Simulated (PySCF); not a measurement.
**C₂H₂Cl₂: core binding energies at several levels of theory**

How much do the core binding energies of C₂H₂Cl₂ (`Cl/C=C/Cl`) depend on the level of theory, and what does each level cost?

Computed with PySCF 2.14.0, with density-fitted response routines of our own, on a single molecule in the gas phase. Atoms count from 0, in the outputs and in this text.

**What was measured.**

From Wang, Chong, Molecules 2025, 30, 2887 (The role of exchange energy in modeling core-electron binding energies of strongly polar bonds), for the gas: C1s binding energy of C1 292.34 eV.

How close the calculation comes is told below.

**1. The molecule as given**

6 atoms, charge 0, multiplicity 1; geometry from: GFN2-xTB. The atoms were then displaced at random by about 0.01 Å, so the start is not that level's minimum.

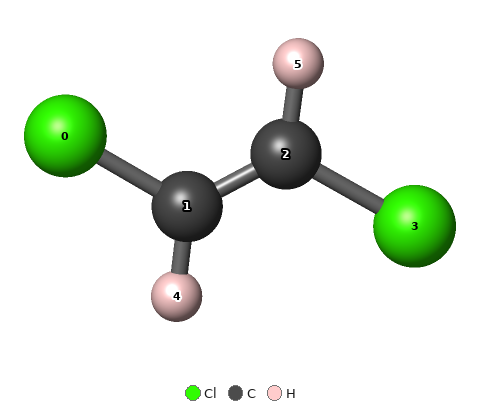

As it starts; chlorine green, carbon dark grey, hydrogen pink, atoms numbered.

**2. Relaxing the molecule at PBE0-D3(BJ)/def2-SVP**

The job: settings as JSON, then the geometry in Å.

```
{"job": {"xc": "PBE0", "basis": "def2-SVP", "d3": "d3bj", "grid": 1, "shake": 0.01, "kind": "geom"}, "charge": 0, "multiplicity": 1}
Cl    -2.059460     0.450260    -0.007580
C     -0.576680    -0.338110     0.009710
C      0.551450     0.331800    -0.028090
Cl     2.114160    -0.472580     0.001290
H     -0.638270    -1.416050     0.044410
H      0.632970     1.414670    -0.064400
```

The run is started by

```bash
> OMP_NUM_THREADS=1 python probes_run.py task.json out
```

The driver reads the jobs from task.json and runs them one after another.

The log of the run:

```text
step   0  E = -997.04312679  max force = 0.038879
step   1  E = -997.04462906  max force = 0.006963
step   2  E = -997.04475921  max force = 0.003162
step   3  E = -997.04516608  max force = 0.002919
step   4  E = -997.04524380  max force = 0.001942
step   5  E = -997.04534578  max force = 0.000310
step   6  E = -997.04534560  max force = 0.000391
optimisation converged
```

It took 17 s on 1 thread of Arm Neoverse N1, shared host; peak memory 0.32 GiB.

Relaxation path:

```tsv
step	energy from step 0 (eV)	largest force component (eV/Å)
0	0.0000	1.9992
1	-0.0409	0.3581
2	-0.0444	0.1626
3	-0.0555	0.1501
4	-0.0576	0.0999
5	-0.0604	0.0159
6	-0.0604	0.0201
```

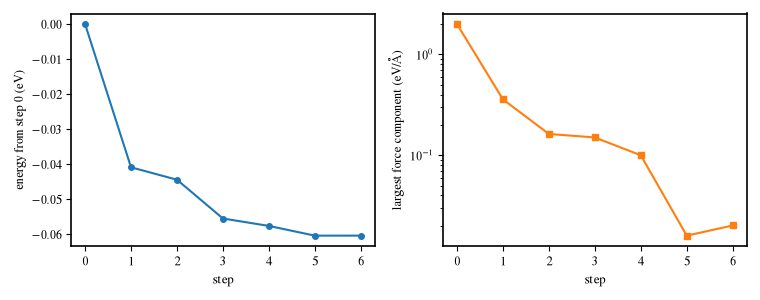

Energy and force, step by step.

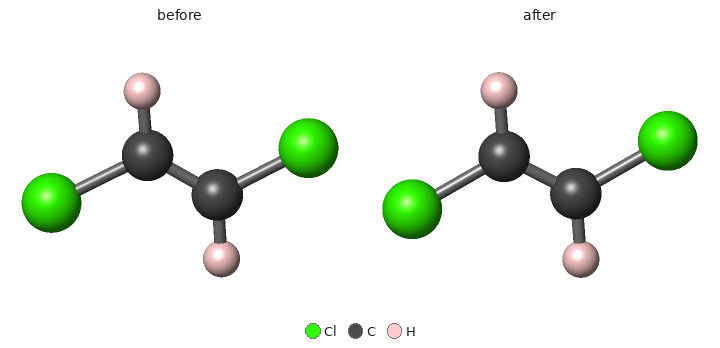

The geometry before (left) and after (right).

Distances of close pairs at the start and the end, largest changes first:

```tsv
bond	before (Å)	after (Å)	change (Å)
Cl0–C1	1.679	1.719	+0.040
C2–Cl3	1.758	1.719	-0.039
C1–C2	1.313	1.333	+0.020
C1–H4	1.080	1.092	+0.012
C2–H5	1.087	1.092	+0.006
```

The end geometry stands in the next job.

```tsv
at the end point	value
point group (found at 0.08 Å tolerance)	C2h
rotational constants (GHz, main isotopes)	53.203, 1.538, 1.494
dipole moment (D)	0.00
```

**3. Core-electron binding energies: SCAN, X2C**

The job: settings as JSON, then the geometry in Å.

```
{"job": {"kind": "xps"}, "charge": 0, "multiplicity": 1}
Cl    -3.224757     0.105289     0.756101
C     -1.734357    -0.722613     0.533169
C     -0.575677    -0.073683     0.422342
Cl     0.913973    -0.902722     0.200712
H     -1.811690    -1.811144     0.490653
H     -0.498683     1.014887     0.465079
```

Method: delta-SCF UKS SCAN, pcX-2 on the ionised atom, pcseg-1 elsewhere, spin-free X2C.

The log of the run:

```text
ground state, core basis on atom 0 (Cl), 116 functions
  cycle   1  E = -1000.52536155  |g| = 2.25e-01
  cycle   2  E = -1000.53090061  |g| = 1.53e-01
  cycle   3  E = -1000.53579480  |g| = 4.42e-02
  cycle   4  E = -1000.53583401  |g| = 3.51e-02
  cycle   5  E = -1000.53617926  |g| = 6.82e-03
  cycle   6  E = -1000.53618800  |g| = 2.78e-03
  cycle   7  E = -1000.53619272  |g| = 4.45e-04
  E(ground) = -1000.53090637 Eh
hole in Cl 1s of atom 0
  cycle   1  E = -895.31140472  |g| = 5.47e+00
  cycle   2  E = -893.78234972  |g| = 2.65e+00
  cycle   3  E = -889.72122888  |g| = 2.84e+00
  cycle   4  E = -896.36490977  |g| = 5.60e-01
  cycle   5  E = -896.29378048  |g| = 6.88e-01
  cycle   6  E = -896.54749743  |g| = 6.04e-02
  cycle   7  E = -896.55020588  |g| = 1.97e-02
  cycle   8  E = -896.55044765  |g| = 5.32e-03
  cycle   9  E = -896.55045668  |g| = 1.76e-03
  cycle  10  E = -896.55045881  |g| = 1.34e-03
  cycle  11  E = -896.55045935  |g| = 3.29e-04
  E(ion) = -896.55206526 Eh   <S^2> = 0.7525   hole on atom = 1.000   binding energy = 2829.408 eV
hole in Cl 2p of atom 0
  cycle   1  E = -992.44759733  |g| = 1.70e+00
  cycle   2  E = -990.49769194  |g| = 1.95e+00
  cycle   3  E = -992.11007204  |g| = 1.04e+00
  cycle   4  E = -992.86606413  |g| = 2.70e-01
  cycle   5  E = -992.87668934  |g| = 2.47e-01
  cycle   6  E = -992.90622699  |g| = 6.09e-02
  cycle   7  E = -992.90804993  |g| = 1.97e-02
  cycle   8  E = -992.90825516  |g| = 3.80e-03
  cycle   9  E = -992.90826003  |g| = 7.38e-04
  cycle  10  E = -992.90826129  |g| = 3.48e-04
  E(ion) = -992.90957222 Eh   <S^2> = 0.7515   hole on atom = 1.001   binding energy = 207.387 eV
  2p3/2 = 206.785 eV   2p1/2 = 208.439 eV
ground state, core basis on atom 1 (C), 105 functions
  cycle   1  E = -1000.35458892  |g| = 5.73e-02
  cycle   2  E = -1000.35444991  |g| = 2.68e-02
  cycle   3  E = -1000.35422462  |g| = 3.89e-02
  cycle   4  E = -1000.35465355  |g| = 6.17e-03
  cycle   5  E = -1000.35466308  |g| = 9.01e-04
  cycle   6  E = -1000.35466433  |g| = 2.01e-04
  E(ground) = -1000.36292356 Eh
hole in C 1s of atom 1
  cycle   1  E = -989.02914645  |g| = 1.51e+00
  cycle   2  E = -987.44685928  |g| = 2.29e+00
  cycle   3  E = -989.46011351  |g| = 5.12e-01
  cycle   4  E = -989.51454285  |g| = 4.13e-01
  cycle   5  E = -989.60471348  |g| = 1.41e-01
  cycle   6  E = -989.61373078  |g| = 2.61e-02
  cycle   7  E = -989.61413287  |g| = 1.43e-02
  cycle   8  E = -989.61433352  |g| = 6.46e-03
  cycle   9  E = -989.61441949  |g| = 4.08e-03
  cycle  10  E = -989.61446756  |g| = 1.78e-03
  cycle  11  E = -989.61447092  |g| = 5.40e-04
  cycle  12  E = -989.61447240  |g| = 1.86e-04
  E(ion) = -989.61860754 Eh   <S^2> = 0.8140   hole on atom = 1.000   binding energy = 292.368 eV
```

Run time: 11 s. Hardware: 1 thread of Arm Neoverse N1, shared host; peak memory 0.34 GiB.

Binding energies by hole, beside the orbital energy of the ground state; the difference holds orbital relaxation and, for a density functional, its self-interaction error:

```tsv
hole	stands for	environment	ΔSCF (eV; 2p as the shell's mean)	−ε (eV)	⟨S²⟩	measured (eV)
Cl1s on Cl0	Cl0, Cl3	chlorine bonded to C	2829.41	2764.3	0.753	–
Cl2p on Cl0	Cl0, Cl3	chlorine bonded to C	207.34	194.1	0.752	–
C1s on C1	C1, C2	alkene CH	292.37	275.8	0.814	292.34
```

Measured: gas; Wang, Chong, Molecules 2025, 30, 2887 (The role of exchange energy in modeling core-electron binding energies of strongly polar bonds).

Each hole run stands for the others of its class of like atoms.

With the spin-orbit splitting: Cl0 2p3/2 206.78, 2p1/2 208.44 eV. The table gives each 2p level as the mean over the whole 2p shell (two parts 2p3/2, one part 2p1/2), which differs a little from the single hole in the log.

**4. X-ray photoelectron lines: r2SCAN, X2C**

Same as in step 3 but for these lines:

```diff
@@ -1,2 +1,2 @@
-{"job": {"kind": "xps"}, "charge": 0, "multiplicity": 1}
+{"job": {"kind": "xps", "xc": "r2SCAN"}, "charge": 0, "multiplicity": 1}
 Cl    -3.224757     0.105289     0.756101
```

With the program's defaults for keys left out, this is: delta-SCF UKS r2SCAN, pcX-2 on the ionised atom, pcseg-1 elsewhere, spin-free X2C.

The log of the run:

```text
ground state, core basis on atom 0 (Cl), 116 functions
  cycle   1  E = -1000.35800906  |g| = 2.15e-01
  cycle   2  E = -1000.36149050  |g| = 1.52e-01
  cycle   3  E = -1000.36612940  |g| = 6.12e-02
  cycle   4  E = -1000.36682061  |g| = 3.10e-02
  cycle   5  E = -1000.36706907  |g| = 9.08e-03
  cycle   6  E = -1000.36709020  |g| = 2.72e-03
  cycle   7  E = -1000.36708887  |g| = 3.06e-04
  E(ground) = -1000.36907696 Eh
hole in Cl 1s of atom 0
  cycle   1  E = -895.17046552  |g| = 5.46e+00
  cycle   2  E = -893.58567519  |g| = 2.65e+00
  cycle   3  E = -889.41096047  |g| = 2.91e+00
  cycle   4  E = -896.21484284  |g| = 5.63e-01
  cycle   5  E = -896.10748796  |g| = 7.45e-01
  cycle   6  E = -896.40518332  |g| = 4.93e-02
  cycle   7  E = -896.40685422  |g| = 2.41e-02
  cycle   8  E = -896.40719176  |g| = 9.72e-03
  cycle   9  E = -896.40723131  |g| = 3.83e-03
  cycle  10  E = -896.40724028  |g| = 5.27e-04
  cycle  11  E = -896.40724044  |g| = 1.49e-04
  E(ion) = -896.40801276 Eh   <S^2> = 0.7516   hole on atom = 1.000   binding energy = 2828.925 eV
hole in Cl 2p of atom 0
  cycle   1  E = -992.28540656  |g| = 1.65e+00
  cycle   2  E = -990.30014085  |g| = 1.95e+00
  cycle   3  E = -991.95641593  |g| = 1.04e+00
  cycle   4  E = -992.70422971  |g| = 2.66e-01
  cycle   5  E = -992.71398815  |g| = 2.49e-01
  cycle   6  E = -992.74361121  |g| = 6.37e-02
  cycle   7  E = -992.74565076  |g| = 1.83e-02
  cycle   8  E = -992.74582733  |g| = 3.17e-03
  cycle   9  E = -992.74583258  |g| = 6.22e-04
  cycle  10  E = -992.74583445  |g| = 2.29e-04
  E(ion) = -992.74712876 Eh   <S^2> = 0.7526   hole on atom = 1.001   binding energy = 207.404 eV
  2p3/2 = 206.677 eV   2p1/2 = 208.342 eV
ground state, core basis on atom 1 (C), 105 functions
  cycle   1  E = -1000.18462833  |g| = 6.47e-02
  cycle   2  E = -1000.18422616  |g| = 4.66e-02
  cycle   3  E = -1000.18433193  |g| = 4.17e-02
  cycle   4  E = -1000.18477064  |g| = 9.91e-03
  cycle   5  E = -1000.18480070  |g| = 1.03e-03
  cycle   6  E = -1000.18479791  |g| = 2.05e-04
  E(ground) = -1000.18636188 Eh
hole in C 1s of atom 1
  cycle   1  E = -988.86718927  |g| = 1.51e+00
  cycle   2  E = -987.23910685  |g| = 2.30e+00
  cycle   3  E = -989.28339312  |g| = 5.18e-01
  cycle   4  E = -989.33874665  |g| = 4.25e-01
  cycle   5  E = -989.43403127  |g| = 1.37e-01
  cycle   6  E = -989.44269502  |g| = 2.71e-02
  cycle   7  E = -989.44305124  |g| = 1.38e-02
  cycle   8  E = -989.44322089  |g| = 3.80e-03
  cycle   9  E = -989.44325479  |g| = 2.02e-03
  cycle  10  E = -989.44326861  |g| = 7.15e-04
  cycle  11  E = -989.44326936  |g| = 1.94e-04
  E(ion) = -989.44475475 Eh   <S^2> = 0.7961   hole on atom = 1.000   binding energy = 292.294 eV
```

Run time: 10 s. Hardware: 1 thread of Arm Neoverse N1, shared host; peak memory 0.34 GiB.

The holes in one table. −ε is the ground-state orbital energy:

```tsv
hole	stands for	environment	ΔSCF (eV; 2p as the shell's mean)	−ε (eV)	⟨S²⟩	measured (eV)
Cl1s on Cl0	Cl0, Cl3	chlorine bonded to C	2828.92	2763.6	0.752	–
Cl2p on Cl0	Cl0, Cl3	chlorine bonded to C	207.23	193.9	0.753	–
C1s on C1	C1, C2	alkene CH	292.29	275.4	0.796	292.34
```

Measured: gas; Wang, Chong, Molecules 2025, 30, 2887 (The role of exchange energy in modeling core-electron binding energies of strongly polar bonds).

Each hole run stands for the others of its class of like atoms.

With the spin-orbit splitting: Cl0 2p3/2 206.68, 2p1/2 208.34 eV. The table gives each 2p level as the mean over the whole 2p shell (two parts 2p3/2, one part 2p1/2), which differs a little from the single hole in the log.

**5. Core-electron binding energies: B3LYP, X2C**

Same as in step 4 but for these lines:

```diff
@@ -1,2 +1,2 @@
-{"job": {"kind": "xps", "xc": "r2SCAN"}, "charge": 0, "multiplicity": 1}
+{"job": {"kind": "xps", "xc": "B3LYP"}, "charge": 0, "multiplicity": 1}
 Cl    -3.224757     0.105289     0.756101
```

Method: delta-SCF UKS B3LYP, pcX-2 on the ionised atom, pcseg-1 elsewhere, spin-free X2C.

The log of the run:

```text
ground state, core basis on atom 0 (Cl), 116 functions
  cycle   1  E = -1000.50710764  |g| = 2.23e-01
  cycle   2  E = -1000.50593425  |g| = 2.43e-01
  cycle   3  E = -1000.51951422  |g| = 5.56e-02
  cycle   4  E = -1000.52028748  |g| = 1.36e-02
  cycle   5  E = -1000.52033023  |g| = 3.80e-03
  cycle   6  E = -1000.52033300  |g| = 2.36e-03
  cycle   7  E = -1000.52033500  |g| = 3.10e-04
  E(ground) = -1000.52022882 Eh
hole in Cl 1s of atom 0
  cycle   1  E = -895.38683802  |g| = 5.52e+00
  cycle   2  E = -894.44290893  |g| = 2.58e+00
  cycle   3  E = -891.43768407  |g| = 2.37e+00
  cycle   4  E = -896.47920968  |g| = 5.09e-01
  cycle   5  E = -896.46247799  |g| = 5.46e-01
  cycle   6  E = -896.62841165  |g| = 4.20e-02
  cycle   7  E = -896.62904617  |g| = 2.48e-02
  cycle   8  E = -896.62930219  |g| = 9.47e-03
  cycle   9  E = -896.62934688  |g| = 1.47e-03
  cycle  10  E = -896.62934851  |g| = 3.92e-04
  E(ion) = -896.62925905 Eh   <S^2> = 0.7512   hole on atom = 1.000   binding energy = 2827.017 eV
hole in Cl 2p of atom 0
  cycle   1  E = -992.45238065  |g| = 1.66e+00
  cycle   2  E = -991.45963413  |g| = 1.77e+00
  cycle   3  E = -992.52949462  |g| = 7.45e-01
  cycle   4  E = -992.87974350  |g| = 2.50e-01
  cycle   5  E = -992.89988392  |g| = 1.43e-01
  cycle   6  E = -992.90954735  |g| = 3.96e-02
  cycle   7  E = -992.91029471  |g| = 1.11e-02
  cycle   8  E = -992.91036256  |g| = 2.47e-03
  cycle   9  E = -992.91036749  |g| = 4.22e-04
  E(ion) = -992.91024710 Eh   <S^2> = 0.7525   hole on atom = 1.001   binding energy = 207.078 eV
  2p3/2 = 206.366 eV   2p1/2 = 208.023 eV
ground state, core basis on atom 1 (C), 105 functions
  cycle   1  E = -1000.33710703  |g| = 4.33e-02
  cycle   2  E = -1000.33699954  |g| = 2.71e-02
  cycle   3  E = -1000.33704668  |g| = 2.32e-02
  cycle   4  E = -1000.33717917  |g| = 3.71e-03
  cycle   5  E = -1000.33718084  |g| = 4.65e-04
  E(ground) = -1000.33693856 Eh
hole in C 1s of atom 1
  cycle   1  E = -989.01558309  |g| = 1.52e+00
  cycle   2  E = -987.77821428  |g| = 2.17e+00
  cycle   3  E = -989.49810485  |g| = 4.15e-01
  cycle   4  E = -989.54979444  |g| = 2.73e-01
  cycle   5  E = -989.58841261  |g| = 9.33e-02
  cycle   6  E = -989.59240804  |g| = 1.11e-02
  cycle   7  E = -989.59249580  |g| = 5.41e-03
  cycle   8  E = -989.59252623  |g| = 2.37e-03
  cycle   9  E = -989.59254167  |g| = 1.07e-03
  cycle  10  E = -989.59254636  |g| = 3.49e-04
  E(ion) = -989.59229330 Eh   <S^2> = 0.7758   hole on atom = 1.000   binding energy = 292.377 eV
```

Wall time 13 s (1 thread of Arm Neoverse N1, shared host); peak memory 0.41 GiB.

The holes in one table. −ε is the ground-state orbital energy:

```tsv
hole	stands for	environment	ΔSCF (eV; 2p as the shell's mean)	−ε (eV)	⟨S²⟩	measured (eV)
Cl1s on Cl0	Cl0, Cl3	chlorine bonded to C	2827.02	2772.7	0.751	–
Cl2p on Cl0	Cl0, Cl3	chlorine bonded to C	206.92	196.9	0.752	–
C1s on C1	C1, C2	alkene CH	292.38	279.2	0.776	292.34
```

Measured: gas; Wang, Chong, Molecules 2025, 30, 2887 (The role of exchange energy in modeling core-electron binding energies of strongly polar bonds).

Each hole run stands for the others of its class of like atoms.

With the spin-orbit splitting: Cl0 2p3/2 206.37, 2p1/2 208.02 eV. The table gives each 2p level as the mean over the whole 2p shell (two parts 2p3/2, one part 2p1/2), which differs a little from the single hole in the log.

**6. Core holes by ΔSCF: PBE0, X2C**

Same as in step 5 but for these lines:

```diff
@@ -1,2 +1,2 @@
-{"job": {"kind": "xps", "xc": "B3LYP"}, "charge": 0, "multiplicity": 1}
+{"job": {"kind": "xps", "xc": "PBE0"}, "charge": 0, "multiplicity": 1}
 Cl    -3.224757     0.105289     0.756101
```

Level: delta-SCF UKS PBE0, pcX-2 on the ionised atom, pcseg-1 elsewhere, spin-free X2C.

The log of the run:

```text
ground state, core basis on atom 0 (Cl), 116 functions
  cycle   1  E = -1000.07231124  |g| = 2.28e-01
  cycle   2  E = -1000.06994955  |g| = 2.54e-01
  cycle   3  E = -1000.08565984  |g| = 4.69e-02
  cycle   4  E = -1000.08621259  |g| = 1.07e-02
  cycle   5  E = -1000.08623894  |g| = 2.74e-03
  cycle   6  E = -1000.08623987  |g| = 1.94e-03
  cycle   7  E = -1000.08624037  |g| = 2.21e-04
  E(ground) = -1000.08632416 Eh
hole in Cl 1s of atom 0
  cycle   1  E = -894.97453504  |g| = 5.51e+00
  cycle   2  E = -894.70508809  |g| = 2.36e+00
  cycle   3  E = -894.79250458  |g| = 1.56e+00
  cycle   4  E = -896.17539330  |g| = 2.82e-01
  cycle   5  E = -896.16780077  |g| = 3.16e-01
  cycle   6  E = -896.21708267  |g| = 1.86e-02
  cycle   7  E = -896.21724859  |g| = 8.70e-03
  cycle   8  E = -896.21728614  |g| = 2.73e-03
  cycle   9  E = -896.21729082  |g| = 5.15e-04
  cycle  10  E = -896.21729037  |g| = 1.35e-04
  E(ion) = -896.21738707 Eh   <S^2> = 0.7513   hole on atom = 1.000   binding energy = 2826.418 eV
hole in Cl 2p of atom 0
  cycle   1  E = -992.02484249  |g| = 1.65e+00
  cycle   2  E = -991.69576813  |g| = 1.42e+00
  cycle   3  E = -992.30265535  |g| = 5.19e-01
  cycle   4  E = -992.46109224  |g| = 2.08e-01
  cycle   5  E = -992.47874275  |g| = 8.62e-02
  cycle   6  E = -992.48238339  |g| = 2.13e-02
  cycle   7  E = -992.48259171  |g| = 7.05e-03
  cycle   8  E = -992.48261889  |g| = 1.62e-03
  cycle   9  E = -992.48262058  |g| = 3.41e-04
  E(ion) = -992.48268290 Eh   <S^2> = 0.7529   hole on atom = 1.001   binding energy = 206.906 eV
  2p3/2 = 206.198 eV   2p1/2 = 207.851 eV
ground state, core basis on atom 1 (C), 105 functions
  cycle   1  E = -999.90292290  |g| = 6.00e-02
  cycle   2  E = -999.90284271  |g| = 2.72e-02
  cycle   3  E = -999.90285953  |g| = 2.59e-02
  cycle   4  E = -999.90303118  |g| = 3.29e-03
  cycle   5  E = -999.90303257  |g| = 5.39e-04
  cycle   6  E = -999.90303393  |g| = 8.88e-05
  E(ground) = -999.90318234 Eh
hole in C 1s of atom 1
  cycle   1  E = -988.59954344  |g| = 1.52e+00
  cycle   2  E = -987.59363763  |g| = 2.02e+00
  cycle   3  E = -989.09221085  |g| = 3.94e-01
  cycle   4  E = -989.14986930  |g| = 2.11e-01
  cycle   5  E = -989.17283121  |g| = 7.94e-02
  cycle   6  E = -989.17578631  |g| = 9.44e-03
  cycle   7  E = -989.17588175  |g| = 4.92e-03
  cycle   8  E = -989.17592480  |g| = 2.96e-03
  cycle   9  E = -989.17595442  |g| = 1.33e-03
  cycle  10  E = -989.17596012  |g| = 3.77e-04
  E(ion) = -989.17607960 Eh   <S^2> = 0.7877   hole on atom = 1.000   binding energy = 291.899 eV
```

Wall time 13 s (1 thread of Arm Neoverse N1, shared host); peak memory 0.41 GiB.

Binding energies by hole, beside the orbital energy of the ground state; the difference holds orbital relaxation and, for a density functional, its self-interaction error:

```tsv
hole	stands for	environment	ΔSCF (eV; 2p as the shell's mean)	−ε (eV)	⟨S²⟩	measured (eV)
Cl1s on Cl0	Cl0, Cl3	chlorine bonded to C	2826.42	2777.8	0.751	–
Cl2p on Cl0	Cl0, Cl3	chlorine bonded to C	206.75	198.1	0.753	–
C1s on C1	C1, C2	alkene CH	291.90	280.6	0.788	292.34
```

Measured: gas; Wang, Chong, Molecules 2025, 30, 2887 (The role of exchange energy in modeling core-electron binding energies of strongly polar bonds).

Each hole run stands for the others of its class of like atoms.

With the spin-orbit splitting: Cl0 2p3/2 206.20, 2p1/2 207.85 eV. The table gives each 2p level as the mean over the whole 2p shell (two parts 2p3/2, one part 2p1/2), which differs a little from the single hole in the log.

**7. Core-electron binding energies: PBE, X2C**

Same as in step 6 but for these lines:

```diff
@@ -1,2 +1,2 @@
-{"job": {"kind": "xps", "xc": "PBE0"}, "charge": 0, "multiplicity": 1}
+{"job": {"kind": "xps", "xc": "PBE"}, "charge": 0, "multiplicity": 1}
 Cl    -3.224757     0.105289     0.756101
```

With the program's defaults for keys left out, this is: delta-SCF UKS PBE, pcX-2 on the ionised atom, pcseg-1 elsewhere, spin-free X2C.

The log of the run:

```text
ground state, core basis on atom 0 (Cl), 116 functions
  cycle   1  E = -1000.00641726  |g| = 2.20e-01
  cycle   2  E = -1000.01007429  |g| = 1.92e-01
  cycle   3  E = -1000.01884335  |g| = 4.59e-02
  cycle   4  E = -1000.01885378  |g| = 4.15e-02
  cycle   5  E = -1000.01932729  |g| = 7.53e-03
  cycle   6  E = -1000.01933945  |g| = 3.43e-03
  cycle   7  E = -1000.01934351  |g| = 6.26e-04
  cycle   8  E = -1000.01934411  |g| = 1.29e-04
  E(ground) = -1000.01944660 Eh
hole in Cl 1s of atom 0
  cycle   1  E = -894.95326131  |g| = 5.56e+00
  cycle   2  E = -893.00271140  |g| = 2.90e+00
  cycle   3  E = -883.04637925  |g| = 3.62e+00
  cycle   4  E = -896.00894721  |g| = 5.72e-01
  cycle   5  E = -895.81762714  |g| = 8.61e-01
  cycle   6  E = -896.20152462  |g| = 6.94e-02
  cycle   7  E = -896.20478757  |g| = 3.61e-02
  cycle   8  E = -896.20568033  |g| = 1.11e-02
  cycle   9  E = -896.20571980  |g| = 6.28e-03
  cycle  10  E = -896.20574311  |g| = 1.01e-03
  cycle  11  E = -896.20574450  |g| = 2.74e-04
  E(ion) = -896.20585688 Eh   <S^2> = 0.7510   hole on atom = 1.000   binding energy = 2824.912 eV
hole in Cl 2p of atom 0
  cycle   1  E = -991.97058865  |g| = 1.67e+00
  cycle   2  E = -989.64614430  |g| = 2.11e+00
  cycle   3  E = -991.50660340  |g| = 1.13e+00
  cycle   4  E = -992.38037708  |g| = 2.99e-01
  cycle   5  E = -992.38179787  |g| = 3.14e-01
  cycle   6  E = -992.42842140  |g| = 8.09e-02
  cycle   7  E = -992.43167921  |g| = 2.31e-02
  cycle   8  E = -992.43195935  |g| = 3.83e-03
  cycle   9  E = -992.43196618  |g| = 6.95e-04
  cycle  10  E = -992.43196807  |g| = 1.77e-04
  E(ion) = -992.43203845 Eh   <S^2> = 0.7517   hole on atom = 1.001   binding energy = 206.464 eV
  2p3/2 = 205.713 eV   2p1/2 = 207.385 eV
ground state, core basis on atom 1 (C), 105 functions
  cycle   1  E = -999.83363285  |g| = 7.36e-02
  cycle   2  E = -999.83323962  |g| = 4.39e-02
  cycle   3  E = -999.83278982  |g| = 6.00e-02
  cycle   4  E = -999.83370426  |g| = 1.16e-02
  cycle   5  E = -999.83374371  |g| = 1.10e-03
  cycle   6  E = -999.83374295  |g| = 2.41e-04
  E(ground) = -999.83389019 Eh
hole in C 1s of atom 1
  cycle   1  E = -988.54972127  |g| = 1.53e+00
  cycle   2  E = -986.00200800  |g| = 2.69e+00
  cycle   3  E = -988.91402068  |g| = 5.59e-01
  cycle   4  E = -988.87959801  |g| = 6.27e-01
  cycle   5  E = -989.11276003  |g| = 1.58e-01
  cycle   6  E = -989.11970808  |g| = 9.53e-02
  cycle   7  E = -989.12434850  |g| = 2.84e-02
  cycle   8  E = -989.12497905  |g| = 5.09e-03
  cycle   9  E = -989.12499740  |g| = 1.19e-03
  cycle  10  E = -989.12499588  |g| = 4.98e-04
  E(ion) = -989.12511052 Eh   <S^2> = 0.7731   hole on atom = 1.000   binding energy = 291.401 eV
```

Wall time 7 s (1 thread of Arm Neoverse N1, shared host); peak memory 0.41 GiB.

The holes in one table. −ε is the ground-state orbital energy:

```tsv
hole	stands for	environment	ΔSCF (eV; 2p as the shell's mean)	−ε (eV)	⟨S²⟩	measured (eV)
Cl1s on Cl0	Cl0, Cl3	chlorine bonded to C	2824.91	2749.1	0.751	–
Cl2p on Cl0	Cl0, Cl3	chlorine bonded to C	206.27	190.8	0.752	–
C1s on C1	C1, C2	alkene CH	291.40	271.2	0.773	292.34
```

Measured: gas; Wang, Chong, Molecules 2025, 30, 2887 (The role of exchange energy in modeling core-electron binding energies of strongly polar bonds).

Each hole run stands for the others of its class of like atoms.

With the spin-orbit splitting: Cl0 2p3/2 205.71, 2p1/2 207.38 eV. The table gives each 2p level as the mean over the whole 2p shell (two parts 2p3/2, one part 2p1/2), which differs a little from the single hole in the log.

(Part 1 of 3 ends here.)
